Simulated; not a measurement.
# Vibrations at H_i in ScOF (P2_1/c)

Aim: the vibrational modes that H_i brings to ScOF (P2_1/c) at charge +1. Model: a cell of 48 host atoms with 1 H put in, relaxed beforehand.

Main program and level: unnamed code; plane-wave PAW DFT, PBEsol; finite-displacement force constants among the atoms nearest to a defect, the others at rest.

### Step 1. The starting structure

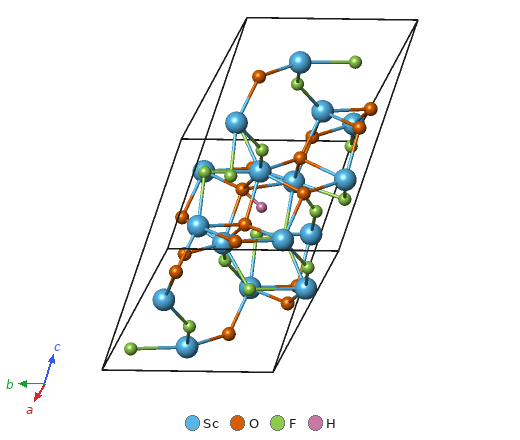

The starting structure, seen from a free direction (scandium blue, oxygen orange, fluorine green, hydrogen pink).

The cell holds 49 atoms: 16 Sc, 16 O, 16 F and 1 H. Cell: a = 9.451 Å, b = 8.407 Å, c = 9.451 Å, α = 109.8°, β = 114.3°, γ = 108.8°. It derives from ScOF (space group P2_1/c). Nearest the centre at fractional (0.500, 0.426, 0.547): H49 at 0.73 Å, O32 at 0.92 Å, Sc1 at 1.62 Å, O21 at 2.02 Å, F43 at 2.07 Å, O17 at 2.08 Å, Sc7 at 2.32 Å, Sc12 at 2.33 Å. The cell carries charge +1.

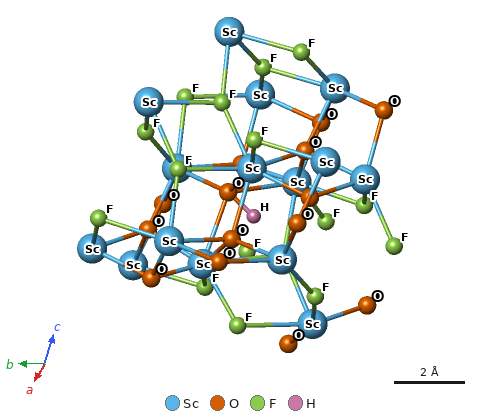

The atoms within 5 Å of the centre. Bonds to atoms that aren't drawn are left out.

The cell's shortest repeat is 8.4 Å.

### Step 2. Vibrational modes, charge +1

Displacing only the atoms next to the defect is far cheaper than the whole cell and serves for modes that stay there; each atom costs up to six self-consistent solves.

The 5 atoms nearest to the defect's light atom are displaced in turn, the others stay at rest.

phon.qp1/input.yaml reads:

```yaml
crystal:
  lattice:
    - [-6.0530124, 5.12448978, 5.14087464]
    - [4.25451339, -5.12448978, 5.1297129]
    - [6.0530124, 5.12448978, -5.14087464]
  atoms:
    - { symbol: Sc, position: [0.36731227089, 0.49098650403, 0.5786736482] }
    - { symbol: Sc, position: [0.37592018424, 0.98965842844, 0.08193986662] }
    - { symbol: Sc, position: [0.88108880632, 0.49387490738, 0.08837543525] }
    - { symbol: Sc, position: [0.88332720417, 0.9974068262, 0.58353382638] }
    - { symbol: Sc, position: [0.09019226206, 0.2599879813, 0.13849718666] }
    - { symbol: Sc, position: [0.09135450294, 0.76382765264, 0.64086213666] }
    - { symbol: Sc, position: [0.59289893689, 0.24200757807, 0.65471319003] }
    - { symbol: Sc, position: [0.59041383866, 0.76337391571, 0.13717172534] }
    - { symbol: Sc, position: [0.11994999256, 0.0128100944, 0.41786801972] }
    - { symbol: Sc, position: [0.1176532874, 0.51048704659, 0.91893059477] }
    - { symbol: Sc, position: [0.61761685323, 0.00696014437, 0.92046806002] }
    - { symbol: Sc, position: [0.6263647512, 0.52621875585, 0.40322127798] }
    - { symbol: Sc, position: [0.40387889794, 0.24214098244, 0.86057904143] }
    - { symbol: Sc, position: [0.40306779143, 0.73782107623, 0.35801916376] }
    - { symbol: Sc, position: [0.90515485271, 0.2415303301, 0.35988238392] }
    - { symbol: Sc, position: [0.91142359825, 0.74268172708, 0.8620432957] }
    - { symbol: O, position: [0.38302713085, 0.28135269713, 0.64631067844] }
    - { symbol: O, position: [0.37562286927, 0.77875961902, 0.14464526258] }
    - { symbol: O, position: [0.87817939057, 0.27673173843, 0.14526910245] }
    - { symbol: O, position: [0.8776105068, 0.78221227599, 0.64472541124] }
    - { symbol: O, position: [0.36889223008, 0.47264520235, 0.34963315493] }
    - { symbol: O, position: [0.36361408963, 0.97185855495, 0.85222083487] }
    - { symbol: O, position: [0.86100991017, 0.47239065066, 0.85188225711] }
    - { symbol: O, position: [0.86732648999, 0.975153091, 0.35007507766] }
    - { symbol: O, position: [0.12101218951, 0.22648644301, 0.35683466976] }
    - { symbol: O, position: [0.11618893775, 0.72125988593, 0.85406342724] }
    - { symbol: O, position: [0.61937594022, 0.22130351524, 0.8630132149] }
    - { symbol: O, position: [0.62093182805, 0.73005960892, 0.35179958595] }
    - { symbol: O, position: [0.13275642228, 0.03198691861, 0.6489154912] }
    - { symbol: O, position: [0.13008586917, 0.52850182717, 0.14946672726] }
    - { symbol: O, position: [0.62957935733, 0.02988579927, 0.14999442104] }
    - { symbol: O, position: [0.62434035181, 0.52241897157, 0.63555379385] }
    - { symbol: F, position: [0.48608729878, 0.29967748203, 0.13169110401] }
    - { symbol: F, position: [0.48230650135, 0.79581375988, 0.63269707965] }
    - { symbol: F, position: [0.98293086906, 0.30068328714, 0.63297866816] }
    - { symbol: F, position: [0.99241367544, 0.80237097819, 0.13556035859] }
    - { symbol: F, position: [0.33174280304, 0.45291893678, 0.93846492386] }
    - { symbol: F, position: [0.33307177001, 0.94681508361, 0.44568588402] }
    - { symbol: F, position: [0.8295064796, 0.45272307141, 0.43545156731] }
    - { symbol: F, position: [0.83057354969, 0.9462266715, 0.93639425596] }
    - { symbol: F, position: [0.01193395007, 0.20362461948, 0.86767583357] }
    - { symbol: F, position: [0.00838822247, 0.70282997282, 0.36810694036] }
    - { symbol: F, position: [0.5051361719, 0.20126357244, 0.37246329603] }
    - { symbol: F, position: [0.51059230339, 0.70007171705, 0.86566197417] }
    - { symbol: F, position: [0.16291193434, 0.04831385296, 0.05938490634] }
    - { symbol: F, position: [0.16135095471, 0.55007567526, 0.56190185965] }
    - { symbol: F, position: [0.66501858112, 0.04437275452, 0.56664585903] }
    - { symbol: F, position: [0.66473003505, 0.55119116341, 0.06247011546] }
    - { symbol: H, position: [0.54856783691, 0.38514621416, 0.51927332962] }
  host:
    repeats: [1, 1, 1]
    atoms:
      - { symbol: Sc, position: [0.38002762, 0.48988169, 0.58187465] }
      - { symbol: Sc, position: [0.38002762, 0.98988169, 0.08187465] }
      # ... 46 more atoms of the perfect host
total_charge: 1
basis:
  ecutwfc: 420
  xc_grid: 2
hamiltonian:
  xc: pbesol
kpoints:
  mp_grid: { grid: [1, 1, 1] }
scf:
  occupations: { method: fermi_dirac, width: 0.01 }
  max_iter: 100
output: {}
checkpoint:
  read: "../qp1.relax_smeared.run"
  write: "../phon.qp1.run"
  compress: false
  write_wavefunctions: false
  write_every: 100000
phonons:
  supercell: [1, 1, 1]
  displaced_sites: [6, 11, 31, 42, 48]
```

Launch:

```sh
dft run input.yaml --threads 4 --pin off --max-ram 7536MiB --backend cpu --events-out ev --progress --plain --runs-dir out
```

Numbers of over 12 decimals in the logs are rounded to 6 here.

The program printed:

```text
[... repeated set-up lines and file paths are left out, and long positions are rounded to six places ...]
Engine: dft, x86_64-unknown-linux-gnu
Pseudopotentials: kind: paw
Pseudopotential: Sc, paw, valence charge 11, recommended cutoff 420 eV (normal), Sc.paw
Pseudopotential: O, paw, valence charge 6, recommended cutoff 420 eV (normal), O.paw
Pseudopotential: F, paw, valence charge 7, recommended cutoff 420 eV (normal), F.paw
Pseudopotential: H, paw, valence charge 1, recommended cutoff 420 eV (normal), H.paw
Functional definition: PBEsol
  exchange = pbesol_x
  correlation = pbesol_c
Crystal: 49 atoms, lattice volume = 542.398 Å³
Basis set: ecut = 420 eV, 10587 PW (Γ), exchange–correlation on 128×120×128 points (8 copies of the dense FFT grid, shifted against one another)
Bands: 241, of which v1, the nominal top of the filled ones, is band 192 counted from 1 (191 counted from 0)
Symmetry: 1 space group operations
k-points: 1
Non-local potential: Sc, projectors of the file, l = 0: 3, l = 1: 2, l = 2: 3, l = 3: 1
Non-local potential: O, projectors of the file, l = 0: 2, l = 1: 2, l = 2: 1
Non-local potential: F, projectors of the file, l = 0: 2, l = 1: 2, l = 2: 1
Non-local potential: H, projectors of the file, l = 0: 2, l = 1: 1
PAW form: soft (Blöchl's): semilocal exchange-correlation on the pseudo side does not see the compensation charge
PAW frozen core: Sc, regenerated for the run's functional, and the local potential with it (the file was generated under x = pbe(κ = 0.804, μ = 0.219515), c = pbe(β = 0.066725))
PAW frozen core: O, regenerated for the run's functional, and the local potential with it (the file was generated under x = pbe(κ = 0.804, μ = 0.219515), c = pbe(β = 0.066725))
PAW frozen core: F, regenerated for the run's functional, and the local potential with it (the file was generated under x = pbe(κ = 0.804, μ = 0.219515), c = pbe(β = 0.066725))
PAW one-centre angular grid: Sc, 590 points (default); XC on 64 Gauss nodes
PAW one-centre angular grid: O, 110 points (default); XC on 64 Gauss nodes
PAW one-centre angular grid: F, 110 points (default); XC on 64 Gauss nodes
PAW one-centre angular grid: H, 110 points (default); XC on 64 Gauss nodes
Initial density: read from a saved state, or passed on in memory by an earlier SCF of this step, an earlier step, the calling program or the single point that the run made first
Initial wavefunctions: those read from a saved state, or passed on in memory by an earlier step or the calling program
Functional: x = pbesol(κ = 0.804, μ = 0.123457), c = pbesol(β = 0.046)
iter 1 solved again at ethr=5.20e-12 eV; its pass at ethr=3.10e-3 eV (dr2=2.00e-8 eV) is discarded
SCF iter   1: F=—  HF=-55684.417869 eV  |F-HF|=—  |Δ(HF+E_count)|=         —  Δρ=1.81e-6  dr2=2.00e-8  ethr=5.20e-12  ⟨swp⟩=4.0  Hψ=693  notcnv=0
preconditioner: auto → Resta (q_TF=auto, 2.576 Å⁻¹)  ε∞=3.9  [insulator: Δε(μ)=4.658 eV  Ē_g=17.652 eV  σ=0.010 eV  W_gap=1.00  n_scr=154 (ndim 8)  ℏωp=29.9 eV  f_vac=0.062  D(μ)=0.00/eV (n_scr^D=0)  ε∞_Penn≈3.9]
SCF iter   2: F=—  HF=-55684.417869 eV  |F-HF|=—  |Δ(HF+E_count)|=   3.11e-9  Δρ=1.07e-6  dr2=8.36e-9  ethr=5.20e-12  ⟨swp⟩=2.0  Hψ=336  notcnv=0
SCF iter   3: F=—  HF=-55684.417869 eV  |F-HF|=—  |Δ(HF+E_count)|=   4.15e-9  Δρ=9.85e-7  dr2=4.95e-9  ethr=2.18e-12  ⟨swp⟩=2.0  Hψ=353  notcnv=0
SCF iter   4: F=—  HF=-55684.417869 eV  |F-HF|=—  |Δ(HF+E_count)|=  1.46e-10  Δρ=1.32e-7  dr2=9.24e-11  ethr=1.29e-12  ⟨swp⟩=2.0  Hψ=350  notcnv=0
SCF iter   5: F=-55684.417869 eV  HF=-55684.417869 eV  |F-HF|=7.28e-12  |Δ(HF+E_count)|=  3.64e-11  Δρ=8.68e-8  dr2=3.33e-11  ethr=1.00e-12  ⟨swp⟩=5.0  Hψ=710  notcnv=0
SCF 1 converged in 5 iterations: F = -55684.417869 eV  dr2 = 3.33e-11
[...]
SCF 2 converged in 9 iterations: F = -55684.417844 eV  dr2 = 2.13e-12
[...]
SCF 3 converged in 5 iterations: F = -55684.417837 eV  dr2 = 2.14e-12
[...]
SCF 4 converged in 9 iterations: F = -55684.417856 eV  dr2 = 1.53e-12
[...]
SCF 5 converged in 5 iterations: F = -55684.417856 eV  dr2 = 1.54e-12
[...]
SCF 6 converged in 9 iterations: F = -55684.417857 eV  dr2 = 2.34e-12
[...]
SCF 7 converged in 5 iterations: F = -55684.417857 eV  dr2 = 1.53e-12
[...]
SCF 8 converged in 9 iterations: F = -55684.417815 eV  dr2 = 3.50e-12
[...]
SCF 9 converged in 6 iterations: F = -55684.417789 eV  dr2 = 1.03e-12
[...]
SCF 10 converged in 8 iterations: F = -55684.417842 eV  dr2 = 5.01e-12
[...]
SCF 11 converged in 4 iterations: F = -55684.417854 eV  dr2 = 4.36e-12
[...]
SCF 12 converged in 9 iterations: F = -55684.417845 eV  dr2 = 1.22e-12
[...]
SCF 13 converged in 5 iterations: F = -55684.417812 eV  dr2 = 9.60e-13
[...]
SCF 14 converged in 10 iterations: F = -55684.417811 eV  dr2 = 1.03e-12
[...]
SCF 27 converged in 5 iterations: F = -55684.417819 eV  dr2 = 2.36e-12
[...]
SCF 28 converged in 10 iterations: F = -55684.417807 eV  dr2 = 1.66e-12
[...]
SCF 29 converged in 5 iterations: F = -55684.417821 eV  dr2 = 2.45e-12
[...]
SCF 30 converged in 10 iterations: F = -55684.417813 eV  dr2 = 1.62e-12
[...]
SCF 31 converged in 5 iterations: F = -55684.417810 eV  dr2 = 1.79e-12
SCF converged after 5 iterations
Free energy (F): -55684.417869 eV
Harris-Foulkes:  -55684.417869 eV  (|F-HF|=7.28e-12)
Internal energy: -55684.417869 eV  (E = F + TS)
E sigma→0 (E₀):  -55684.417869 eV
Fermi energy:    9.792114 eV
--- Per-component energies (eV) ---
  E_band       = -2826.875295
  E_kinetic    = 10340.566948
  E_local      = -26137.520372  (includes V_loc(G=0)·N_el)
  E_nonlocal   = 3218.549906
  E_hartree    = 9213.064442
  E_xc         = -4119.650324
  E_vxc        = -5232.116318  (∫ρ·V_xc dr)
  E_paw        = -20426.446305  (= ΣΔE_a)
  E_vpaw       = -3442.555686  (= ΣTr[D̂ρ^β])
  E_aug_tail   = 0.071353  (compensation charges beyond the density's cutoff)
  E_ewald      = -27776.361606
  E_core_change = 3.308089  (= ΣΔE_core)
  E_smearing   = -0.000000  (= −TS)
  E_closure    = 0.000000  (closes the sum)
  E_deformation_potential = 17.875804  (in the stress; not in F)
  Σ components = -55684.417869   (vs F -55684.417869, Δ=0.00e0)
--- Forces (eV/Å), atoms counted from 1 ---
  atom   1  Sc     0.00065584    -0.00047281     0.00016832
  atom   2  Sc     0.00484958     0.00013940     0.00048332
  [... 4 atoms left out ...]
  atom   7  Sc    -0.00014923     0.00565926    -0.00723550
  [... 4 atoms left out ...]
  atom  12  Sc    -0.00105157    -0.00284841     0.00065350
  [... 4 atoms left out ...]
  atom  17  O      0.00136870    -0.00127995     0.00051211
  [... 3 atoms left out ...]
  atom  21  O      0.00065834     0.00320374     0.00118004
  [... 3 atoms left out ...]
  atom  25  O      0.00041575     0.00023119     0.00000797
  [... 6 atoms left out ...]
  atom  32  O     -0.00968086    -0.00375958    -0.00589924
  [... 1 atom left out ...]
  atom  34  F     -0.00053815     0.00067231    -0.00143585
  [... 8 atoms left out ...]
  atom  43  F      0.00136854    -0.00008073    -0.00008599
  [... 5 atoms left out ...]
  atom  49  H      0.00526569    -0.00234946     0.00673062
  max |Σ_I F_I| component: 2.69e-6 eV/Å
--- Band table (eV) ---
  k-point 0: bands = ["-39.6684", "-39.5877", "-39.5704", "-39.5375", [... 233 left out ...] "13.9830", "14.0211", "14.0549", "14.1128"]
--- Phonons: 30 displaced members + reference (amplitude 0.0025 Å, Σ member SCF iterations 215) ---
  symmetry images taken by strict's conditions (phonons.symmetry_images: auto; settled by no image being taken that strict refuses)
  force constants formed among 5 of 49 sites (Sc 6, Sc 11, O 31, F 42, H 48); the other 44 at rest. The modes move the named sites alone.
  the frequencies, the zero-point energy and the sums are of the block with the acoustic sum rule laid on its rows. Row sums over every site: 5.9e-4 eV/Å² at the most
  transpose residual: 4.1e-4 eV/Å²
  largest component of a force at the reference: 9.7e-3 eV/Å on a named site, 4.8e-3 eV/Å on a site at rest
  frequencies among the named sites at Γ of the cell (cm⁻¹): 180.24 198.80 242.72 270.75 295.33 300.56 313.22 338.96 352.68 385.95 441.44 488.24 824.40 1516.31 2975.13
  unstable modes among the named sites: 0
  frequencies as built, with no sum rule (cm⁻¹): 180.23 198.79 242.72 270.75 295.33 300.56 313.22 338.96 352.68 385.94 441.44 488.24 824.39 1516.32 2975.13
  zero-point energy: 0.565662 eV/cell   skipped modes (ω ≤ 0): 0
  not written: the harmonic force-constant file, the file of eigenvectors (these modes' are written with the force constants), the density of states and the dispersion, which are of every site
```

Wall time 1.9 min (4 threads of Intel Xeon Platinum 8259CL at 2.50GHz (Skylake/Cascade Lake), shared host); peak memory 0.94 GiB; 6.5 min of CPU time.

The column dr2 measures how far the density is from self-consistency, as an energy; F and HF (Harris–Foulkes) agree once it is small.

Frequencies (cm⁻¹): 180, 199, 243, 271, 295, 301, 313, 339, 353, 386, 441, 488, 824, 1516, 2975.

The highest modes, neighbours within 0.3 cm⁻¹ together, with the atoms that hold the largest share of the mass-weighted motion:

```csv
mode (cm⁻¹),modes,mostly on,share
2975,1,H49,0.93
1516,1,H49,0.99
824,1,H49,0.88
488,1,O32,0.53
441,1,O32,0.73
386,1,O32,0.82
353,1,Sc12,0.72
339,1,Sc7,0.80
313,1,2 Sc atoms,0.88
301,1,2 Sc atoms,0.97
295,1,2 Sc atoms,0.96
271,1,2 Sc atoms,0.73
```

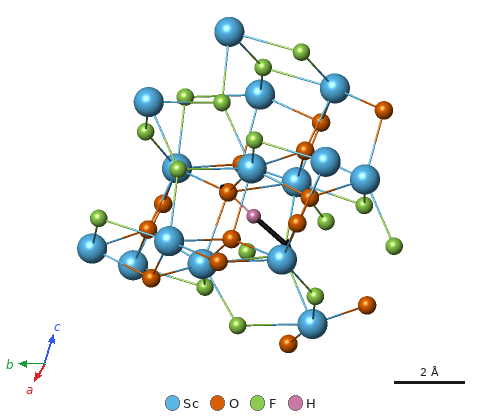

Displacements in the mode at 2975 cm⁻¹; arrows are exaggerated. Bonds to atoms that aren't drawn are left out.

The same force constants with one atom's mass changed (harmonic; one of equivalent atoms and modes; a selection: the three modes with most weight on each atom were tried, and rows pass where the shift fits the atom's share). 0.113 u is the muon, whose zero-point motion makes the harmonic value poor.

```csv
atom,mass (u),new mass (u),mode (cm⁻¹),with the new mass (cm⁻¹),old over new
H49,1.008,0.113,2975,8609,0.346
H49,1.008,0.113,1516,4494,0.337
H49,1.008,2.014,2975,2174,1.368
H49,1.008,2.014,1516,1080,1.404
H49,1.008,2.014,824,626,1.317
H49,1.008,3.016,2975,1834,1.623
H49,1.008,3.016,1516,889,1.705
H49,1.008,3.016,824,560,1.472
O32,15.999,17.999,488,474,1.029
O32,15.999,17.999,441,422,1.045
O32,15.999,17.999,386,369,1.046
```

### Step 3. Results

| Quantity | Value |
| --- | --- |
| atoms displaced | 5 |
| highest modes | 2975, 1516, 824, 488 cm⁻¹ |
| highest mode lies on | H49, share 0.93 |

**Reading.** The highest mode among the displaced atoms lies at 2975 cm⁻¹, with a share of 0.93 on H49. More than 3 % above the host's highest zone-centre mode (717 cm⁻¹, from a linear-response run of the host's unit cell, which may be at another functional or a lower cutoff, so it is good to some per cent) lie 2975 cm⁻¹ (H49), 1516 cm⁻¹ (H49), 824 cm⁻¹ (H49). A mode above the host's spectrum can't spread into the crystal, and holding atoms can only lower the highest mode, so that one is local unless the host has higher modes off the zone centre. In the relaxed cell the nearest neighbours of H49 are O32 at 1.01 Å, F43 at 1.47 Å and Sc12 at 2.03 Å. Deuterium moves the 2975 cm⁻¹ mode to 2174 cm⁻¹, a ratio of 1.368 against √2 = 1.414 for a hydrogen on a fixed wall. These values are harmonic: anharmonicity lowers a free stretch of hydrogen by some per cent, and for hydrogen in a short hydrogen bond or a bridge it is much larger. Limits: harmonic modes at zero temperature, the far atoms held, one cell of 49 atoms sampled at the zone centre, and PBEsol's own bond lengths, which move frequencies by a few per cent.

[Logs are printed without paths, hosts, clocks, repeated set-up lines and the standing remarks that a program may print on its own settings, such as how far it seeks lower states.]

[Hosts, paths, dates, database ids (printed as entryN), source tags and the programs' standing remarks are cut or masked in the printed files.]

[For some hosts the program warned that the k-mesh of the response run may be too coarse for force constants and the static dielectric constant; such warnings are not shown here.]
